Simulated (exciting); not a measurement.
# X-ray absorption near the N K edge of Ba₂NCl from the Bethe–Salpeter equation

Ba₂NCl in the trigonal space group R3̄m, a = 4.132 Å and c = 22.944 Å. The absorbing N atom has six Ba at 2.81 Å as nearest neighbours. The N K edge comes from the Bethe–Salpeter equation on LDA bands in exciting, an all-electron program, with 62 empty bands on 3 × 3 × 3 k-points and a Lorentzian half width of 0.45 eV. The curves differ in how much of the interaction between the excited electron and the core hole they keep.

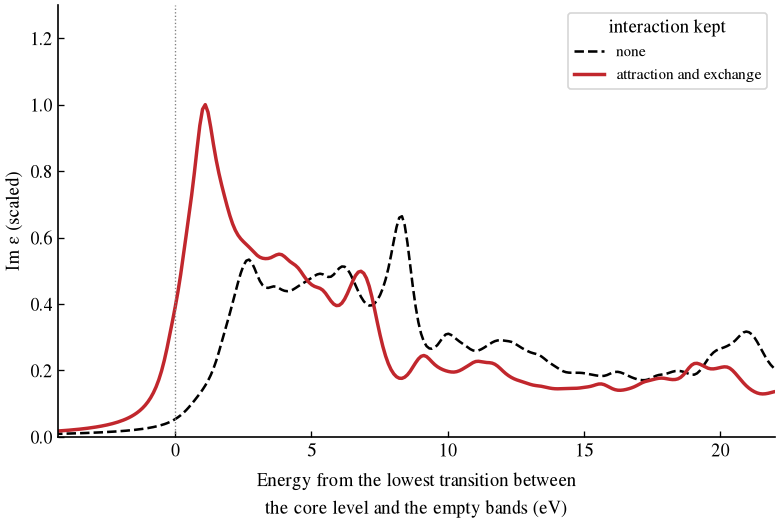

In the range drawn the curve without any interaction is highest at 8.3 eV, the one with the full interaction at 1.1 eV. Of the absorption drawn, the part below 3 eV rises from 13 to 34 %: the attraction between the electron and the hole moves weight down. The first bright line lies 0.2 eV below the plot's zero, too little on such a mesh to tell whether the core hole binds the electron. On 27 k-points such energies aren't converged. With 27 k-points the small features at higher energy aren't all real. Absolute edge energies aren't given, since Kohn–Sham levels miss them by far. The run says nothing on whether this crystal structure is the stable one.

Values given without a source come from calculations.

Measured cost of this study's runs, whether or not they are used above (exciting, LDA, LAPW, Ba2NCl, 4 atoms, k-mesh 3×3×3), on shared hosts:

| run | empty bands | hardware | runs | wall time |
| --- | --- | --- | --- | --- |
| SCF | – | 4 MPI ranks of Intel Xeon at 2.70GHz | 2 | 51 to 62 s each |
| core-level BSE | 62 | 4 MPI ranks of Intel Xeon at 2.70GHz | 1 | 34 min |
| independent-particle core spectrum, from stored matrix elements | 62 | 4 threads of Intel Xeon at 2.70GHz | 1 | 3 s |

Each time is that of one step. Some steps read the files of earlier runs, which need not all be listed here.
